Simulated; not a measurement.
# ZrSe₂: from ε₂ to the dielectric constant ε∞

ZrSe₂ (space group P3̄m1, No. 164), a = 3.811 Å and c = 6.400 Å. The response was computed with r²SCAN, for independent particles, on a mesh of 12 × 12 × 5 k-points with the bands interpolated in between, with Gaussian lines of 0.17 eV full width. The field points along the optic axis.

By the Kramers–Kronig relation, ε₂ at all energies fixes ε₁ at zero, which with the ions held still is ε∞.

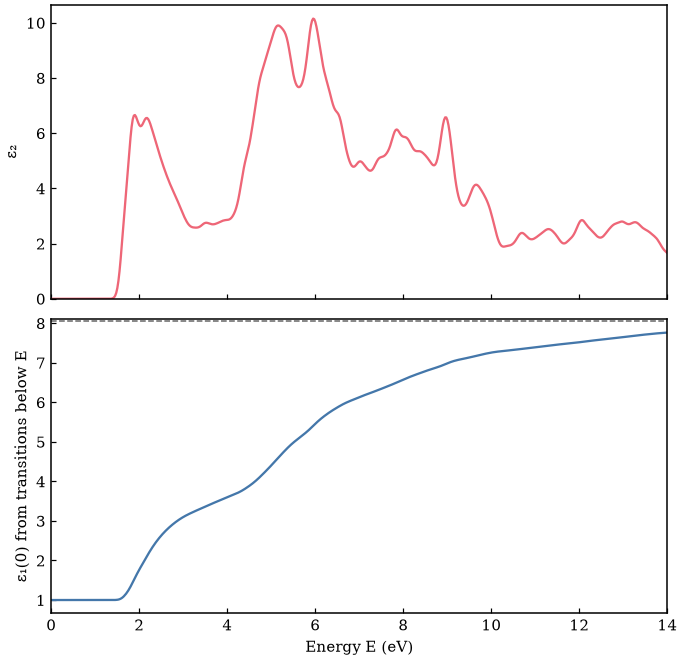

The lower curve adds up the transitions by ε₁(0) = 1 + (2/π) ∫ ε₂(E)/E dE, from zero to the energy on the axis. The dashed line marks where the run's own curve of ε₁ starts, 8.06. Half of what exceeds 1 is reached at 5.1 eV; transitions above 8 eV add 1.49. The integral ends at 7.76, so a small part comes from transitions beyond the plot. Weighted with E instead of 1/E, the same integral counts electrons: up to 14 eV it comes to 14.3 electrons for each ZrSe₂.

Local fields, left out here, as a rule lower ε∞. The attraction between electron and hole is left out; it would move strength to lower energies. r²SCAN as a rule gives too small a gap, and with it too large a dielectric constant.

Measured cost: 2.7 min on 4 threads of Intel Xeon at 2.50GHz (Skylake/Cascade Lake), shared host (SCF, optical response and bands, r2SCAN, ZrSe2, 3 atoms, k-mesh 7×7×4, cutoff 500 eV, dense mesh 12×12×5).
